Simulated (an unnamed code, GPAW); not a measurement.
# Polarisability and absorbance of two-dimensional BiP (model structure), part 2 of 2

A sheet has no bulk dielectric constant, so the results for BiP (model structure) are given per area. The structure is a model built here, which may or may not match a known phase. The cell is first relaxed with the unnamed code.

GPAW 26.7.0; DFT, revPBE, plane-wave PAW (GPAW data sets), scalar-relativistic, RPA, optical limit.

So far: The structure; Relaxation.

**3. Ground state**

First the ground state: is it a metal or has it a gap?

This step: DFT, revPBE, plane-wave PAW (GPAW data sets), scalar-relativistic, ground state (GPAW 26.7.0).

The cell differs from the one that the last finished run ended in (c 26.508 → 17.214 Å).

gs.py reads:

```python
from ase import Atoms
from ase.dft.bandgap import bandgap
from gpaw import GPAW, PW, FermiDirac

atoms = Atoms(['Bi', 'P'],
              cell=[[3.920566286267, -0.000000002757, 0.000000000000],
                    [1.960283145521, 3.395309999750, 0.000000000000],
                    [0.000000000000, 0.000000000000, 17.213631210000]],
              scaled_positions=[[0.666666666667, 0.666666666667, 0.542658543200],
                                [0.000000000000, 0.000000000000, 0.457341456800]],
              pbc=[True, True, False])
atoms.calc = GPAW(mode=PW(450), xc='revPBE', kpts={'size': (7, 7, 1), 'gamma': True},
                  occupations=FermiDirac(0.05), maxiter=150, txt='gs.txt')
print('energy (eV)', atoms.get_potential_energy())
print('Fermi level (eV)', atoms.calc.get_fermi_level())
print('valence electrons', atoms.calc.get_number_of_electrons())
print('gap (eV)', bandgap(atoms.calc, output=None)[0])
print('direct gap (eV)', bandgap(atoms.calc, direct=True, output=None)[0])
atoms.calc.write('gs.gpw')
```

Command:

```sh
> OMP_NUM_THREADS=1 python gs.py
```

Numbers of over 12 decimals in the logs are rounded to 6 here.

Output:

```text
__  _  _
 | _ |_)|_||  |
 |__||  | ||/\| - 26.7.0

Versions:
  Python: 3.12.14
  ASE:    3.29.0
  Numpy:  2.5.5
  Scipy:  1.18.1
  Libxc:  7.0.0

Input parameters:
  mode=PW(ecut=450.000000),
  kpts=MonkhorstPack(size=(7, 7, 1), gamma=True),
  maxiter=150,
  occupations=Occupations(name='fermi-dirac', width=0.05, fixmagmom=False),
  xc=XC(name='revPBE')

Diagonalizing LCAO Hamiltonian
Converting LCAO to pw mode

                  Bi

       P

Atoms  # Å, Bohr magnetons
|   | symbol |        x |        y |        z |    initial magnetic moments |
| 0 |     Bi | 3.920566 | 2.263540 | 9.341124 | ( 0.0000,  0.0000,  0.0000) |
| 1 |      P | 0.000000 | 0.000000 | 7.872507 | ( 0.0000,  0.0000,  0.0000) |

Unit cell  # Å
| periodic |        x |         y |         z |   lengths |    angles |
|      yes | 3.920566 | -0.000000 |  0.000000 |  3.920566 | 90.000000 |
|      yes | 1.960283 |  3.395310 |  0.000000 |  3.920566 | 90.000000 |
|       no | 0.000000 |  0.000000 | 17.213631 | 17.213631 | 60.000000 |

Number of symmetries: 6
Symmetry operations  # r_c * U_cc + t_c -> r_c
|   | kind |            matrix            |
| 0 |  E   |  1, 0, 0,  0, 1, 0,  0, 0, 1 |
| 1 |  σ   |  1,-1, 0,  0,-1, 0,  0, 0, 1 |
| 2 |  σ   |  0, 1, 0,  1, 0, 0,  0, 0, 1 |
| 3 |  C3  |  0,-1, 0,  1,-1, 0,  0, 0, 1 |
| 4 |  C3  | -1, 1, 0, -1, 0, 0,  0, 0, 1 |
| 5 |  σ   | -1, 0, 0, -1, 1, 0,  0, 0, 1 |

BZ-sampling:
  Number of BZ points: 49
  Number of IBZ points: 8

  Monkhorst-Pack size: [7, 7, 1]
  Monkhorst-Pack shift: [0, 0, 0]

K-points  # in reciprocal-cell coordinates
|   |                                coordinates |     weight |
| 0 | (  0.00000000,   0.00000000,   0.00000000) | 0.02040816 |
| 1 | (  0.14285714,   0.14285714,   0.00000000) | 0.12244898 |
| 2 | (  0.28571429,   0.14285714,   0.00000000) | 0.12244898 |
| 3 | (  0.28571429,   0.28571429,   0.00000000) | 0.12244898 |
| 4 | (  0.42857143,  -0.28571429,   0.00000000) | 0.12244898 |
| 5 | (  0.42857143,  -0.14285714,   0.00000000) | 0.12244898 |
| 6 | (  0.42857143,   0.28571429,   0.00000000) | 0.24489796 |
| 7 | (  0.42857143,   0.42857143,   0.00000000) | 0.12244898 |

Plane wave coefficients: 4978
Cutoff: 450.000000 eV

Spin-components: 1 (collinear spins)
Bands:           13
Projectors:      11
Spin-degeneracy: 2
Datatype:        complex128

Parallelization:
  kpt:    1
  domain: 1
  band:   1

Density:
  Valence electrons: 20.0
  Components: 1
  Grid points: [20 20 90]
  Charge: 0.0  # |e|

Potential:
  Grid points: [20 20 90]

species:
  Bi:
    name:    Bismuth
    id:
    Z:       83.0
    valence: 15
    core:    68
    charge:  0.0  # [|e|]
    compensation charges:
      type: gauss
      rc: 0.38  # [Å]
      lmax: 2
    cutoffs:
      filter: 2.23  # [Å]
      core: 2.33  # [Å]
    projectors
    | kind |    occ | energy [eV] | rcut [Å] |
    |   6s |  2.000 |     -14.319 |    1.286 |
    |   6p |  3.000 |      -4.519 |    1.275 |
    |   5d | 10.000 |     -27.088 |    1.349 |
    |    s |        |      12.892 |    1.286 |
    |    p |        |      22.692 |    1.275 |
    |    d |        |       0.123 |    1.349 |

    Using partial waves for Bi as LCAO basis

  P:
    name:    Phosphorus
    id:
    Z:       15.0
    valence: 5
    core:    10
    charge:  0.0  # [|e|]
    compensation charges:
      type: gauss
      rc: 0.30  # [Å]
      lmax: 2
    cutoffs:
      filter: 1.69  # [Å]
      core: 1.81  # [Å]
    projectors
    | kind |    occ | energy [eV] | rcut [Å] |
    |   3s |  2.000 |     -13.940 |    0.953 |
    |   3p |  3.000 |      -5.481 |    0.953 |
    |    s |        |      13.271 |    0.953 |
    |    p |        |      21.731 |    0.953 |
    |    d |        |       0.000 |    0.953 |

    Using partial waves for P as LCAO basis

Reference energy: -594165.261988  # eV

eigensolver:
  PPCG
  Converge bands: occupied
  niter=2

density mixing:
  MSR1-Mixer
  Pratt-step length: 0.05
  Maximum mixing coefficient: 0.75
  Old densities: 10
  SVD Regularization: 0.005
  Good broyden scale: 1.0
  Trust region scale: 1.0
  Backstep threshold: 4.0
  History deletion threshold: 6.0
  Fourier metric: weight=20.0, sigma=0.015

occupation numbers:
  Fermi-Dirac:
    width: 0.0500  # eV

poisson solver:
  ecut: 3600.000000  # eV

xc functional:
  name: revPBE with 2 nearest neighbor stencil

convergence criteria:
- Maximum [total energy] change in last 3 cyles: 0.0005 eV / valence electron
- Maximum integral of absolute [dens]ity change: 0.0001 electrons / valence electron
- Maximum integral of absolute [eigenst]ate change: 4e-08 eV^2 / valence electron
maximum number of iterations: 150

SCF iterations
|iter     |      energy | eigst |  dens |
|iter:   1||   -9.427578 | -0.30 |       |
|iter:   2||   -9.260413 | -1.76 | -1.13 |
|iter:   3||   -9.085148 | -2.32 | -1.23 |
|iter:   4||   -9.084781 | -2.67 | -1.54 |
|iter:   5||   -9.084543c| -3.09 | -1.92 |
|iter:   6||   -9.084821c| -3.85 | -2.55 |
|iter:   7||   -9.084914c| -4.47 | -3.19 |
|iter:   8||   -9.084924c| -5.19 | -3.69 |
|iter:   9||   -9.084928c| -5.73 | -4.14c|
|iter:  10||   -9.084929c| -6.57 | -4.58c|
|iter:  11||   -9.084929c| -7.42c| -5.04c|

Converged in 11 steps
Energy contributions relative to reference atoms: (reference = -594165.261988)

Energy contributions:
  Kinetic:          19.724024
  Coulomb:         -19.268596
  Zero:             -1.551326
  External:          0.000000
  Xc:               -7.989031
  Entropy:          -0.000000
  Spinorbit:         0.000000
  ----------------------------
  Free energy:      -9.084929
  Extrapolated:     -9.084929

dipole moment: (-13.357415, -7.711907, 0.144557)  # |e|*Ang

Fermi level: -1.911
Eigenvalues  # (at kpt = [0.000, 0.000, 0.000])
| band index |      eig [eV] | occ [0-2] |
|          0 |       -25.022 |     2.000 |
|        ... |               |           |
|          2 |       -24.944 |     2.000 |
|          3 |       -24.944 |     2.000 |
|          4 |       -24.941 |     2.000 |
|          5 |       -14.969 |     2.000 |
|          6 |        -9.425 |     2.000 |
|          7 |        -2.841 |     2.000 |
|          8 |        -2.675 |     2.000 |
|          9 |        -2.675 |     2.000 |
|         10 |        -1.201 |     0.000 |
|         11 |         0.889 |     0.000 |
|         12 |         0.889 |     0.000 |

Gap: 1.474 eV
Transition (v -> c):
  (s=0, k=0, n=9, [0.00, 0.00, 0.00]) -> (s=0, k=0, n=10, [0.00, 0.00, 0.00])
No difference between direct/indirect transitions
vacuum-level: 2.512  # V

--- standard output ---
energy (eV) -9.084929
Fermi level (eV) -1.910908
valence electrons 20.0
gap (eV) 1.474274
direct gap (eV) 1.474274
```

Numbers from this step:

```
energy                 : -9.085 eV
Fermi energy           : -1.911 eV
gap on the k-mesh      : 1.474 eV
direct gap on the mesh : 1.474 eV
electrons              : 20
```

There is a gap, 1.47 eV on this mesh (points off the mesh can give less), so no carriers' term is needed.

**4. Bands for the response**

The response needs many more empty bands than the density does.

This step: DFT, revPBE, plane-wave PAW (GPAW data sets), scalar-relativistic, bands at fixed density (GPAW 26.7.0).

nscf.py reads:

```python
from ase.dft.bandgap import bandgap
from gpaw import GPAW, FermiDirac

calc = GPAW('gs.gpw').fixed_density(kpts={'size': (24, 24, 1), 'gamma': True}, nbands=50, convergence={'bands': 44},
                                    occupations=FermiDirac(0.001), txt='nscf.txt')
print('gap (eV)', bandgap(calc, output=None)[0])
print('direct gap (eV)', bandgap(calc, direct=True, output=None)[0])
print('top band over the Fermi level (eV)', min(calc.get_eigenvalues(kpt=k)[43] for k in range(len(calc.get_ibz_k_points()))) - calc.get_fermi_level())
calc.write('full.gpw', mode='all')
```

Command:

```sh
> OMP_NUM_THREADS=1 python nscf.py
```

Output:

```text
Diagonalizing LCAO Hamiltonian
Converting LCAO to pw mode
convergence criteria:
- Maximum integral of absolute [eigenst]ate change: 4e-08 eV^2 / valence electron
maximum number of iterations: 150

SCF iterations
|iter     |      energy | eigst |  dens |
|iter:   1||             | +3.56 |       |
|iter:   2||             | +2.08 |       |
|iter:   3||             | +1.03 |       |
|iter:   4||             | -0.10 |       |
|iter:   5||             | -1.17 |       |
|iter:   6||             | -2.04 |       |
|iter:   7||             | -2.87 |       |
|iter:   8||             | -3.59 |       |
|iter:   9||             | -4.34 |       |
|iter:  10||             | -5.00 |       |
|iter:  11||             | -5.69 |       |
|iter:  12||             | -6.30 |       |
|iter:  13||             | -6.89 |       |
|iter:  14||             | -7.47c|       |
SCF steps: 14
  __  _  _
 | _ |_)|_||  |
 |__||  | ||/\| - 26.7.0

Versions:
  Python: 3.12.14
  ASE:    3.29.0
  Numpy:  2.5.5
  Scipy:  1.18.1
  Libxc:  7.0.0

Input parameters:
  mode=PW(ecut=450.000000),
  convergence={'bands': 44},
  gpts=array([20, 20, 90]),
  kpts=MonkhorstPack(size=(24, 24, 1), gamma=True),
  maxiter=150,
  nbands=50,
  occupations=Occupations(name='fermi-dirac', width=0.001, fixmagmom=False),
  parallel={},
  xc=XC(name='revPBE')

--- standard output ---
gap (eV) 1.474274
direct gap (eV) 1.474274
top band over the Fermi level (eV) 16.525691
```

**5. Dielectric function, RPA**

Local fields let the induced charge screen the field inside the cell, which as a rule lowers ε, most along directions where the density is uneven.

This step: DFT, revPBE, plane-wave PAW (GPAW data sets), scalar-relativistic, RPA, optical limit (GPAW 26.7.0).

df.py reads:

```python
from gpaw.response.df import DielectricFunction

df = DielectricFunction('full.gpw', frequencies={'type': 'nonlinear', 'domega0': 0.03, 'omega2': 8},
                        ecut=30,
                        eta=0.1,
                        nbands=44,
                        truncation='2D',
                        txt='df.txt')
for direction in ['x', 'z']:
    df.get_polarizability(xc='RPA', direction=direction, filename=f'df_{direction}.csv')
```

Command:

```sh
> OMP_NUM_THREADS=1 python df.py
```

Output:

```text
Using integrator: PointIntegrator
NonLinearFrequencyDescriptor(from 0.000 to 41.402 eV, 440 points)
Nonperiodic BCs:  [False False  True]
Using integrator: PointIntegrator
NonLinearFrequencyDescriptor(from 0.000 to 41.402 eV, 440 points)
Nonperiodic BCs:  [False False  True]

Calculating chi0 body with:
    Ground state adapter containing:
    Number of spins: 1
    Number of kpoints: 576
    Number of irreducible kpoints: 61
    Number of completely occupied states: 10
    Number of partially occupied states: 10

    Linear response parametrization:
    q_c: [0.0, 0.0, 0.0]
    Number of frequency points: 440
    Planewave cutoff: 30.0
    Number of bands: 44
    Number of planewaves: 81
    Broadening (eta): 0.1

Integrating chi0 body.

Symmetries of q_c:
    Direct symmetries (Uq -> q): 6
    Indirect symmetries (TUq -> q): 6
In total 12 allowed symmetries.

61 groups of equivalent kpoints. 89.409722% reduction.

Integral kind: spectral function

Calculating chi0 optical extensions with:
    Ground state adapter containing:
    Number of spins: 1
    Number of kpoints: 576
    Number of irreducible kpoints: 61
    Number of completely occupied states: 10
    Number of partially occupied states: 10

    Linear response parametrization:
    Number of frequency points: 440
    Planewave cutoff: 30.0
    Number of bands: 44
    Number of planewaves: 81
    Broadening (eta): 0.1
Integrating chi0 head and wings.

Symmetries of q_c:
    Direct symmetries (Uq -> q): 6
    Indirect symmetries (TUq -> q): 6
In total 12 allowed symmetries.

61 groups of equivalent kpoints. 89.409722% reduction.

Integral kind: spectral function wings
```

Numbers from this step:

* static polarisability along x: 4.830 Å
* strongest absorbance peak: 3.545 eV
* peak absorbance: 14.83 %

Some rows of df_x.csv (energy; Re and Im without local fields; Re and Im with them):

```text
0.000000, 5.460578, -0.000000, 4.829958, 0.000000
0.460735, 5.617132, 0.071675, 4.969853, 0.064168
0.943989, 6.233776, 0.209504, 5.525273, 0.190298
1.451455, 7.895454, 1.580985, 7.028425, 1.532516
1.984998, 8.727473, 4.680615, 7.465373, 4.086043
2.546682, 6.522773, 8.848527, 5.485678, 7.884224
3.138794, 2.791762, 7.395458, 1.938818, 6.015012
3.763875, -1.608692, 6.819935, -1.054760, 5.636062
4.424758, -3.111260, 4.877060, -1.905716, 4.471842
5.124608, -3.368602, 3.147174, -2.485546, 3.407841
5.866977, -2.467785, 1.047505, -2.484775, 1.212633
6.655862, -1.441550, 0.820079, -1.460023, 0.864823
7.495775, -1.069566, 1.019858, -0.999959, 0.843316
8.391833, -1.090696, 0.687340, -0.977549, 0.612427
9.349861, -0.818090, 0.755390, -0.624264, 0.596812
10.376517, -0.838286, 0.485382, -0.694873, 0.450654
11.479449, -0.732597, 0.322829, -0.574380, 0.307542
12.667487, -0.572035, 0.222409, -0.460538, 0.214690
13.950874, -0.478282, 0.200598, -0.354548, 0.191915
15.341572, -0.427232, 0.143694, -0.313681, 0.190664
```

The absorbance of the free sheet, E ∥ x has structure finer than the step of the table below, so its rows give means over 1 eV, whole bins alone (the curve runs from 0 to 16.4 eV). Peaks (eV: height): 2.8: 13.1, 3.6: 14.8.

Values under the direct gap are tails of Lorentzian lines. Absorbance of the free sheet, E ∥ x against photon energy; means over each step:

| photon energy (eV) | absorbance of the free sheet, E ∥ x (%) |
| --- | --- |
| 1 | 0.321 |
| 2 | 5.03 |
| 3 | 11.9 |
| 4 | 12.0 |
| 5 | 10.1 |
| 6 | 4.80 |
| 7 | 3.59 |
| 8 | 3.51 |
| 9 | 2.94 |
| 10 | 3.10 |
| 11 | 2.33 |
| 12 | 1.89 |
| 13 | 1.60 |
| 14 | 1.65 |
| 15 | 1.80 |

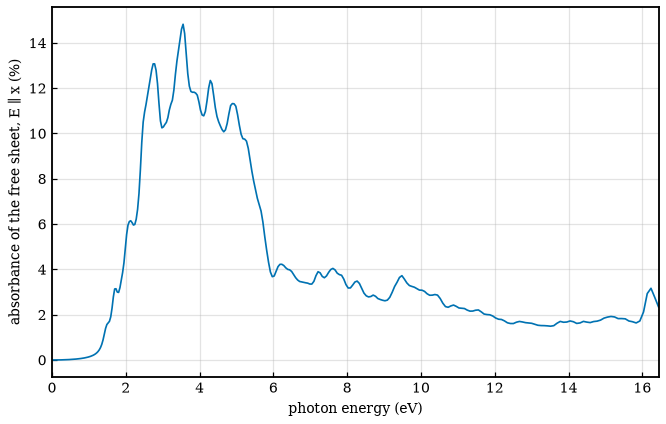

Absorbance of the free sheet, E ∥ x against photon energy.

The Im polarisability per area has structure finer than the step of the table below, so its rows give means over 1 eV, whole bins alone (the curve runs from 0 to 16.4 eV). Peaks (eV: height): E ∥ x 2.7: 8.67, 3.6: 7.75; E ∥ z 14.8: 0.535.

Values under the direct gap are tails of Lorentzian lines. Im polarisability per area against photon energy; means over each step:

| photon energy (eV) | E ∥ x (Å) | E ∥ z (Å) |
| --- | --- | --- |
| 1 | 0.406 | 8.5e-4 |
| 2 | 4.02 | 0.0109 |
| 3 | 7.15 | 0.0117 |
| 4 | 5.45 | 0.0241 |
| 5 | 3.56 | 0.0792 |
| 6 | 1.35 | 0.0903 |
| 7 | 0.838 | 0.0434 |
| 8 | 0.719 | 0.0889 |
| 9 | 0.529 | 0.152 |
| 10 | 0.505 | 0.142 |
| 11 | 0.341 | 0.175 |
| 12 | 0.253 | 0.238 |
| 13 | 0.196 | 0.319 |
| 14 | 0.188 | 0.450 |
| 15 | 0.192 | 0.456 |

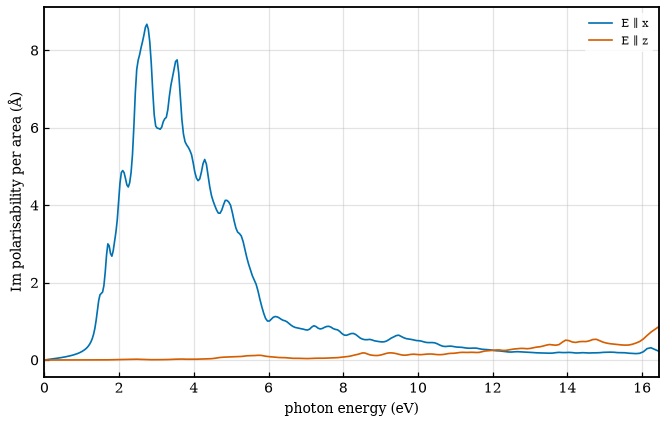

Im polarisability per area against photon energy.

Table of Re polarisability per area by photon energy:

| photon energy (eV) | E ∥ x (Å) | E ∥ z (Å) |
| --- | --- | --- |
| 0 | 4.83 | 0.314 |
| 1 | 5.64 | 0.318 |
| 2 | 7.37 | 0.332 |
| 3 | 1.54 | 0.334 |
| 4 | -1.28 | 0.354 |
| 5 | -2.29 | 0.370 |
| 6 | -2.01 | 0.301 |
| 7 | -1.18 | 0.348 |
| 8 | -1.03 | 0.425 |
| 9 | -0.735 | 0.415 |
| 10 | -0.718 | 0.388 |
| 11 | -0.633 | 0.445 |
| 12 | -0.548 | 0.466 |
| 13 | -0.439 | 0.489 |
| 14 | -0.354 | 0.438 |
| 15 | -0.305 | 0.301 |
| 16 | -0.219 | 0.594 |

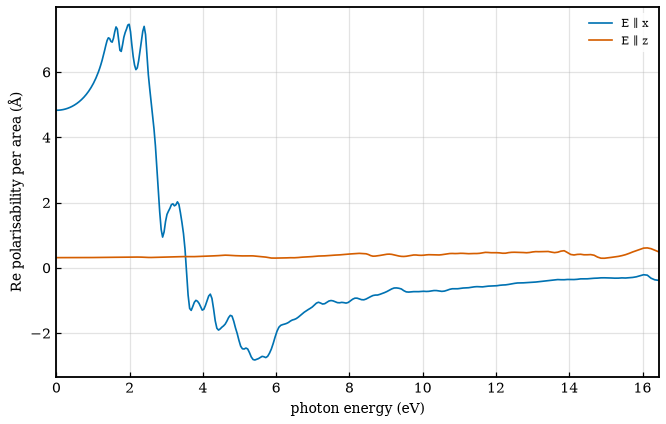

Re polarisability per area, plotted against photon energy.

**6. What came out**

| Property | Result |
| --- | --- |
| static polarisability along x | 4.83 Å |
| strongest absorbance peak | 3.55 eV |
| peak absorbance | 14.8 % |

At this level (revPBE, RPA) the BiP sheet has a static in-plane polarisability of 4.83 Å and absorbs 6.0 % of green light at normal incidence. In the base run the highest peak of the absorbance is 14.8 % of normally incident light, at 3.55 eV (E ∥ x, up to 16 eV). On the mesh the gap is 1.47 eV and the least direct gap 1.47 eV. Excitons and phonon-assisted transitions are missing; revPBE gaps are as a rule too small, which pulls the onset down and the polarisability up, while the missing spin-orbit coupling works the other way with such heavy atoms. Spin-orbit coupling is left out although heavy atoms are present. The sum runs over mesh points, so small or evenly spaced maxima can still be ripples of the mesh. The curves end at 16 eV, about where the summed bands run out. GPAW gives the polarisability directly, with the Coulomb interaction cut off across the sheet.

[Machine, clock and banner lines and Python warnings are left out of the logs.]

[Logs are printed without paths, hosts, clocks, repeated set-up lines and the standing remarks that a program may print on its own settings, such as how far it seeks lower states.]

[Hosts, paths, dates, database ids (printed as entryN), source tags and the programs' standing remarks are cut or masked in the printed files.]
